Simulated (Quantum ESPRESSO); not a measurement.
# GaN: phonon dispersion

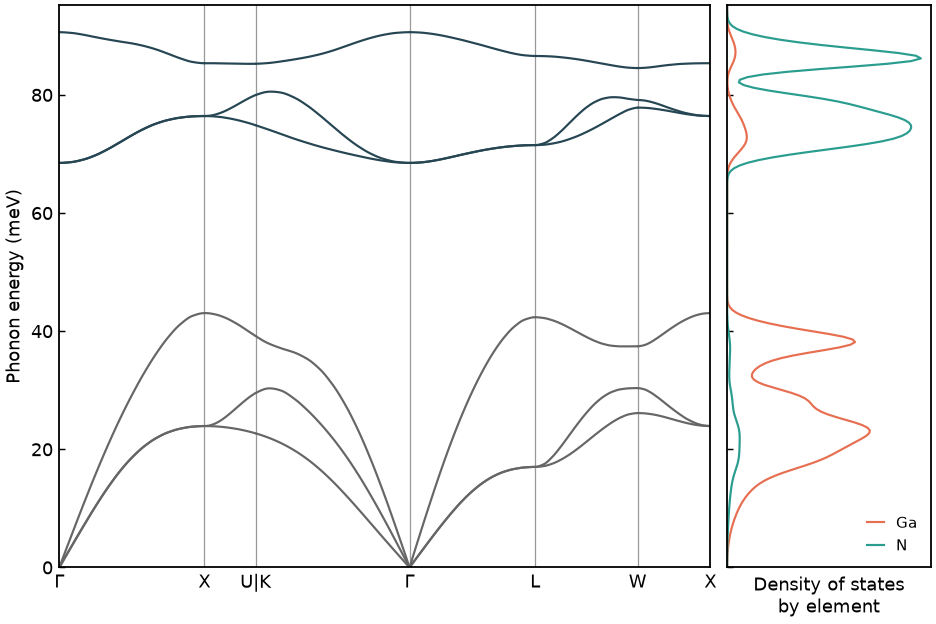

GaN, cubic, space group F4̄3m (No. 216); a = 4.457 Å. Frequencies computed with LDA in Quantum ESPRESSO from force constants that density-functional perturbation theory gave on 4 × 4 × 4 wavevectors, at the computed lattice constants. Acoustic and optical branches have colours of their own. The density of states beside it is slightly smoothed.

Six branches are drawn, three for each of the two atoms of the primitive cell. Between 43.1 and 68.5 meV there are no modes; this gap parts the acoustic from the optical branches. Under the gap Ga carries about 95 % of the kinetic energy, over it N carries about 95 %. Half of the modes lie below 43.0 meV. The slopes of the acoustic branches next to Γ give speeds of sound towards X of 4.6 km/s for the two transverse waves and 7.0 km/s for the longitudinal one. Along Γ–X, for example, the two lowest branches coincide: they are the transverse acoustic pair, which reaches 23.9 meV at X. At 300 K the thermal energy kT corresponds to 25.9 meV; the harmonic heat capacity then reaches 70 % of the classical 3R per mole of atoms.

Measured cost of this study's runs, whether or not they are used above (LDA, GaN, 2 atoms, k-mesh 12×12×12, cutoff 50 Ry), on shared hosts:

| program | run | q-mesh | hardware | wall time |
| --- | --- | --- | --- | --- |
| Quantum ESPRESSO's pw.x | SCF | – | 4 MPI ranks of Arm Neoverse N1 | 9.6 s |
| Quantum ESPRESSO's ph.x | phonons by linear response | 4×4×4 | 4 MPI ranks of Arm Neoverse N1 | 1.9 h |
| Quantum ESPRESSO's matdyn.x | phonon dispersion | 4×4×4 | 1 thread of Arm Neoverse N1 | 0.5 s |

Each time is that of one step. Some steps read the files of earlier runs, which need not all be listed here.

[This study's Quantum ESPRESSO runs used version 7.5.]
